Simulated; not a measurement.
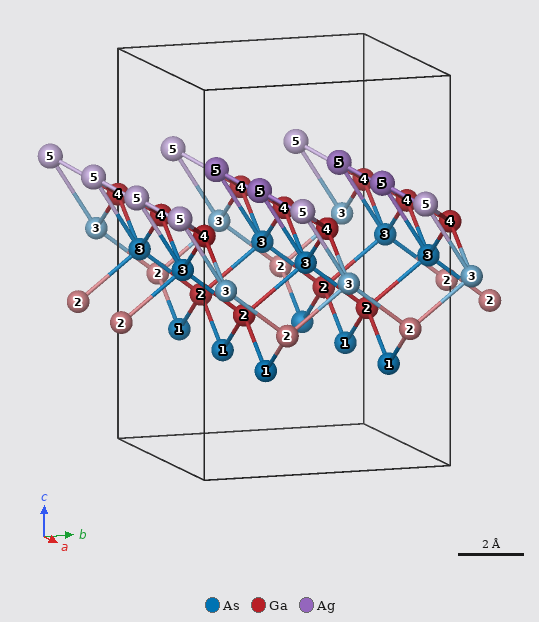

Fig. 1: The starting structure (ball-and-stick view of the 2 × 2 repeat of the cell, with the vacuum cut short, seen slightly off an axis; neighbours outside the cell are drawn fainter; atoms are numbered from 1 in the order of the input). An atom can appear more than once, as a periodic image. Near neighbours in the periodic cell (some may lie outside the picture): As has 2 Ga at 2.49 Å; Ga has 4 As at 2.49 to 2.55 Å; As has 1 Ag at 2.82 Å and 4 Ga at 2.47 to 2.55 Å; Ga has 2 Ag at 2.72 Å and 2 As at 2.47 Å; Ag has 1 As at 2.82 Å and 2 Ga at 2.72 Å.

Geometry relaxation of Ga2AgAs2 (part 1 of 3)

System: Ga2AgAs2 (slab, 5 atoms in the cell).
Method: DFT PBE, scalar-relativistic, plane waves, PAW, PAW set soft_1, spin-polarised.

The structure derives from an entry of the Crystallography Open Database. The input holds or restrains some coordinates. Forces given for the steps count only the free coordinates. Figures and captions count atoms from 1; the log counts them from 0 in places.

Output:
```
Engine: dft, x86_64-unknown-linux-gnu
Pseudopotentials: kind: paw
Pseudopotential: As, paw, valence charge 15, recommended cutoff 420 eV (normal), [file]
Pseudopotential: Ga, paw, valence charge 13, recommended cutoff 420 eV (normal), [file]
Pseudopotential: Ag, paw, valence charge 19, recommended cutoff 420 eV (normal), [file]
Functional definition: PBE
  parameter kappa = 0.804
  parameter beta = 0.06672455060314922
  exchange = pbe_x(kappa = kappa, mu = beta*pi^2/3)
  correlation = pbe_c(beta = beta)
Crystal: 5 atoms, lattice volume = 328.345 Å³
Basis set: ecut = 420 eV, 6467 PW (Γ), exchange–correlation on 60×60×270 points (8 copies of the dense FFT grid, shifted against one another)
Bands: 46, of which v1, the nominal top of the filled ones, is band 38 counted from 1 (37 counted from 0)
Symmetry: 2 space group operations
k-points: 16 of 49 (time reversal used)
Non-local potential: As, projectors of the file, l = 0: 2, l = 1: 2, l = 2: 3, l = 3: 1
Non-local potential: Ga, projectors of the file, l = 0: 2, l = 1: 2, l = 2: 3, l = 3: 1
Non-local potential: Ag, projectors of the file, l = 0: 3, l = 1: 2, l = 2: 2, l = 3: 1
PAW form: soft (Blöchl's): semilocal exchange-correlation on the pseudo side does not see the compensation charge
PAW one-centre angular grid: As, 590 points (default); XC on 64 Gauss nodes
PAW one-centre angular grid: Ga, 590 points (default); XC on 64 Gauss nodes
PAW one-centre angular grid: Ag, 590 points (default); XC on 64 Gauss nodes
Initial density: superposition of atomic densities (neutral atoms: chi_scale 0, normalization atom)
Starting moments: Σ|m| = 1 μB on 1 of 5 sites
Initial wavefunctions: pseudopotential atomic-orbital guess
Functional: x = pbe(κ = 0.804, μ = 0.2195149727645171), c = pbe(β = 0.06672455060314922)
SCF iter   1: F=—  HF=-24867.740337 eV  |F-HF|=—  |Δ(HF+E_count)|=         —  Δρ=2.44e-2 (↑2.44e-2 ↓1.15e-2)  dr2=6.67e0  dr2_m=6.67e-1  M=0.092 μB ∫|m|=0.154 μB  β_m=0.30  ethr=3.10e-3  p=-0.000 e·Å  D=-2.36e-6 V/Å  ΔV_dip=0.00 eV  dr2_dipole=2.02e0  V_vac-E_F(+/−)=5.53/5.53 eV  ⟨swp⟩=7.3  Hψ=5859  notcnv=0  defer=5
efield: sawtooth ramp at fractional position 0.8156 (placed from the atoms, in the widest stretch of the axis that holds none; the zero of the levels goes with the place), width 0.0400; the density the first Hamiltonian is built on has a dipole p = -0.000 e·Å; the dipole correction subtracts the counter field D = -2.36e-6 V/Å, which shifts the + side's vacuum level by +0.00 eV against the − side's; the planar-averaged density in the ramp window peaks in size at 3.5e-6 e/Å³
preconditioner: auto → LDOS  [metal: Δε(μ)=0.003 eV  Ē_g=12.028 eV  σ=0.050 eV  W_gap=0.04  n_scr=48 (ndim 8)  ℏωp=14.0 eV  f_vac=0.580  D(μ)=3.70/eV (n_scr^D=8)]
spin=Collinear: LDOS preconditioning applied to the charge; magnetization (m = ρ↑ − ρ↓) channel mixes plain (no charge-response kernel on spin).
SCF iter   2: F=—  HF=-24867.446306 eV  |F-HF|=—  |Δ(HF+E_count)|=   2.94e-1  Δρ=1.69e-2 (↑1.69e-2 ↓9.40e-3)  dr2=3.59e0  dr2_m=3.67e-1  M=0.083 μB ∫|m|=0.122 μB  β_m=0.30  ethr=3.10e-3  p=0.018 e·Å  D=9.86e-3 V/Å  ΔV_dip=-0.20 eV  dr2_dipole=1.15e0  V_vac-E_F(+/−)=5.31/5.51 eV  ⟨swp⟩=2.0  Hψ=1891  notcnv=0  defer=98  κ⁻¹=1.0e0(r=1)
preconditioner: auto → Resta (q_TF=auto, 2.133 Å⁻¹)  ε∞=2.3  [insulator: Δε(μ)=0.071 eV  Ē_g=12.220 eV  σ=0.050 eV  W_gap=0.65  n_scr=48 (ndim 8)  ℏωp=14.0 eV  f_vac=0.581  D(μ)=1.87/eV (n_scr^D=6)  ε∞_Penn≈2.3  vacuum switching on, ρ_ref=1.1e-2 e/Å³]
spin=Collinear: Resta preconditioning applied to the charge; magnetization (m = ρ↑ − ρ↓) channel mixes plain (no charge-response kernel on spin).
SCF iter   3: F=—  HF=-24867.131847 eV  |F-HF|=—  |Δ(HF+E_count)|=   3.14e-1  Δρ=9.54e-3 (↑8.26e-3 ↓9.54e-3)  dr2=1.42e-1  dr2_m=2.07e-1  M=0.026 μB ∫|m|=0.065 μB  β_m=0.30  ethr=3.10e-3  p=0.120 e·Å  D=6.63e-2 V/Å  ΔV_dip=-1.32 eV  dr2_dipole=2.38e-3  V_vac-E_F(+/−)=4.32/5.64 eV  ⟨swp⟩=3.2  Hψ=2185  notcnv=0  defer=108  κ⁻¹=1.1e-2(r=2)
SCF iter   4: F=—  HF=-24867.124372 eV  |F-HF|=—  |Δ(HF+E_count)|=   7.47e-3  Δρ=6.56e-3 (↑5.97e-3 ↓6.56e-3)  dr2=4.26e-2  dr2_m=1.09e-1  M=0.018 μB ∫|m|=0.050 μB  β_m=0.30  ethr=1.90e-4  p=0.120 e·Å  D=6.60e-2 V/Å  ΔV_dip=-1.31 eV  dr2_dipole=3.82e-3  V_vac-E_F(+/−)=4.31/5.62 eV  ⟨swp⟩=3.3  Hψ=2477  notcnv=0  defer=104  κ⁻¹=3.4e-3(r=3)
SCF iter   5: F=—  HF=-24867.130874 eV  |F-HF|=—  |Δ(HF+E_count)|=   6.50e-3  Δρ=4.49e-3 (↑4.49e-3 ↓4.38e-3)  dr2=1.36e-2  dr2_m=5.71e-2  M=0.015 μB ∫|m|=0.040 μB  β_m=0.30  ethr=5.68e-5  p=0.106 e·Å  D=5.83e-2 V/Å  ΔV_dip=-1.16 eV  dr2_dipole=2.81e-3  V_vac-E_F(+/−)=4.39/5.55 eV  ⟨swp⟩=2.2  Hψ=1935  notcnv=0  defer=104  κ⁻¹=6.2e-4(r=4)
SCF iter   6: F=—  HF=-24867.136511 eV  |F-HF|=—  |Δ(HF+E_count)|=   5.64e-3  Δρ=3.21e-3 (↑3.15e-3 ↓3.21e-3)  dr2=2.14e-3  dr2_m=3.00e-2  M=0.011 μB ∫|m|=0.031 μB  β_m=0.30  ethr=1.81e-5  p=0.111 e·Å  D=6.11e-2 V/Å  ΔV_dip=-1.22 eV  dr2_dipole=3.40e-4  V_vac-E_F(+/−)=4.34/5.56 eV  ⟨swp⟩=1.6  Hψ=1471  notcnv=0  defer=104  κ⁻¹=3.2e-4(r=5)
SCF iter   7: F=—  HF=-24867.139990 eV  |F-HF|=—  |Δ(HF+E_count)|=   3.48e-3  Δρ=2.34e-3 (↑2.26e-3 ↓2.34e-3)  dr2=3.28e-4  dr2_m=1.59e-2  M=0.008 μB ∫|m|=0.024 μB  β_m=0.32  ethr=2.85e-6  p=0.108 e·Å  D=5.97e-2 V/Å  ΔV_dip=-1.19 eV  dr2_dipole=5.43e-5  V_vac-E_F(+/−)=4.35/5.54 eV  ⟨swp⟩=2.2  Hψ=2076  notcnv=0  defer=104
Mixer restart at iter 7: flushing history
spin-set hold released at iteration 7 (site moments contracting): the magnetisation degrees of freedom join the quasi-Newton model from the next iteration; the mixer history was flushed
SCF iter   8: F=—  HF=-24867.141663 eV  |F-HF|=—  |Δ(HF+E_count)|=   1.67e-3  Δρ=1.63e-3 (↑1.63e-3 ↓1.63e-3)  dr2=3.29e-4  dr2_m=7.94e-3  M=0.007 μB ∫|m|=0.019 μB  β_m=0.33  ethr=4.37e-7  p=0.106 e·Å  D=5.86e-2 V/Å  ΔV_dip=-1.17 eV  dr2_dipole=9.29e-5  V_vac-E_F(+/−)=4.37/5.53 eV  ⟨swp⟩=2.0  Hψ=1701  notcnv=0  defer=104  κ⁻¹=1.0e0(r=1)
density mixer auto → broyden: gapped, with many states about μ (density of states about μ 0.64 of a free-electron gas's, 48 screened modes)
SCF iter   9: F=—  HF=-24867.143577 eV  |F-HF|=—  |Δ(HF+E_count)|=   1.91e-3  Δρ=6.11e-4 (↑5.17e-4 ↓6.11e-4)  dr2=5.22e-3  dr2_m=9.08e-4  M=0.003 μB ∫|m|=0.009 μB  β_m=0.30  ethr=4.37e-7  p=0.112 e·Å  D=6.17e-2 V/Å  ΔV_dip=-1.23 eV  dr2_dipole=2.58e-3  V_vac-E_F(+/−)=4.33/5.56 eV  ⟨swp⟩=2.1  Hψ=2141  notcnv=0  defer=104  κ⁻¹=1.5e-1(r=2)
SCF iter  10: F=—  HF=-24867.143396 eV  |F-HF|=—  |Δ(HF+E_count)|=   1.81e-4  Δρ=4.20e-5 (↑4.02e-5 ↓4.20e-5)  dr2=8.92e-6  dr2_m=3.31e-6  M=0.002 μB ∫|m|=0.005 μB  β_m=0.30  ethr=4.37e-7  p=0.107 e·Å  D=5.89e-2 V/Å  ΔV_dip=-1.17 eV  dr2_dipole=2.34e-10  V_vac-E_F(+/−)=4.36/5.53 eV  ⟨swp⟩=2.0  Hψ=1775  notcnv=0  defer=104  κ⁻¹=3.9e-4(r=3)
SCF iter  11: F=—  HF=-24867.143408 eV  |F-HF|=—  |Δ(HF+E_count)|=   1.18e-5  Δρ=2.69e-5 (↑2.21e-5 ↓2.69e-5)  dr2=2.47e-6  dr2_m=1.35e-6  M=0.001 μB ∫|m|=0.004 μB  β_m=0.30  ethr=1.19e-8  p=0.107 e·Å  D=5.89e-2 V/Å  ΔV_dip=-1.17 eV  dr2_dipole=3.04e-8  V_vac-E_F(+/−)=4.36/5.53 eV  ⟨swp⟩=20.5  Hψ=14332  notcnv=0  κ⁻¹=5.0e-5(r=4)
SCF iter  12: F=—  HF=-24867.143417 eV  |F-HF|=—  |Δ(HF+E_count)|=   8.63e-6  Δρ=1.24e-5 (↑1.05e-5 ↓1.24e-5)  dr2=3.98e-7  dr2_m=3.27e-7  M=0.001 μB ∫|m|=0.002 μB  β_m=0.72  ethr=3.29e-9  p=0.107 e·Å  D=5.88e-2 V/Å  ΔV_dip=-1.17 eV  dr2_dipole=6.60e-9  V_vac-E_F(+/−)=4.36/5.53 eV  ⟨swp⟩=11.6  Hψ=11169  notcnv=0  κ⁻¹=6.4e-6(r=5)
SCF iter  13: F=—  HF=-24867.143419 eV  |F-HF|=—  |Δ(HF+E_count)|=   1.81e-6  Δρ=4.24e-6 (↑4.24e-6 ↓4.19e-6)  dr2=7.64e-8  dr2_m=4.05e-8  M=0.000 μB ∫|m|=0.001 μB  β_m=0.42  ethr=5.31e-10  p=0.107 e·Å  D=5.89e-2 V/Å  ΔV_dip=-1.17 eV  dr2_dipole=3.88e-9  V_vac-E_F(+/−)=4.36/5.53 eV  ⟨swp⟩=10.5  Hψ=10435  notcnv=0  κ⁻¹=1.4e-6(r=6)
SCF iter  14: F=-24867.143419 eV  HF=-24867.143419 eV  |F-HF|=1.99e-8  |Δ(HF+E_count)|=   2.14e-7  Δρ=1.35e-6 (↑1.19e-6 ↓1.35e-6)  dr2=3.98e-9  dr2_m=4.07e-9  M=0.000 μB ∫|m|=0.000 μB  ethr=1.02e-10  p=0.107 e·Å  D=5.88e-2 V/Å  ΔV_dip=-1.17 eV  dr2_dipole=1.21e-11  V_vac-E_F(+/−)=4.36/5.53 eV  ⟨swp⟩=10.2  Hψ=9662  notcnv=0
WARN: the starting moments were not kept: the SCF closed with an absolute magnetisation of 1.7e-4 μB, where they sum to 1 μB in size (1 site). That is at most 0.1 of that sum. Measured as dr2_m measures the in/out step, that magnetisation stands 2.0e-9 eV from none, at or under the dr2_threshold of 1.6e-5 eV: it is no larger than a step whose dr2_m would equal this threshold. The system may hold no moment; this SCF shows only that its start led to no more than that. To try another start: raise the starting moments (crystal.atoms[].spin, magnetization.per_species, magnetization.initial_magnetization, or on a non-collinear deck that types none of these the spinor_matrix: blocks that start its atoms; where the total moment is fixed, keep their sum and leave initial_magnetization as it is; typed ones take the place of any that the run laid by itself, positive ones on a crystal's lanthanoids without a Hubbard term where scf.initial_density.shell_occupations: [] is typed) or, if the notice of its spin-set hold's release reads "site moments contracting" or "site moments show no strong build", lengthen the hold (scf.mixing.spin_hold: { on: { confirm: 4 } }). Each may lead to a state that holds a moment. A second SCF, from the converged charge density, with the starting moments and any scf.initial_density.shell_occupations laid on it anew, would have followed, and was not run: the deck does not ask for one (magnetization.retry_lost_moments is false, the default). To let it run, set magnetization.retry_lost_moments: true and run the deck again, where that key's refused combinations let it; where memory then withholds it, that run's warning says so.
SCF 1 converged in 14 iterations: F = -24867.143419 eV  dr2 = 3.98e-9
  greatest PAW one-centre occupation: 1.001 electrons in one spin orbital (limit 2), on the Ag atom at site 4 (counted from 0), in its partial waves of l = 0
relax step   1: F+E_penalty+E_count = -24867.14341874 eV  Δ(F+E_penalty+E_count) = +0.000e0 eV  max|allowed force component| = 5.871e-1 eV/Å  Δτ_max = 0.0000 Å  (14 SCF iters, dr2 threshold 1.56e-5 eV, accepted)
Initial density: handed on by an earlier stage of this run
Starting moments: Σ|m| = 1 μB on 1 of 5 sites; this step starts from the density that it was given
Initial wavefunctions: those handed on with the density
iter 1 solved again at ethr=1.91e-5 eV; its pass at ethr=3.10e-3 eV (dr2=1.43e-2 eV) is discarded
```

Timing: the PBE relaxation behind this (5 atoms in its input) took 2.5 min of wall time on 2 threads of Intel Xeon 6975P-C (Granite Rapids), with a peak memory of 0.83 GiB. Command: `dft run input.yaml --threads 2 --pin off --max-ram 6144MiB --backend cpu --events-out ev --progress --plain --runs-dir out`. The host was shared, and the program was a development build.
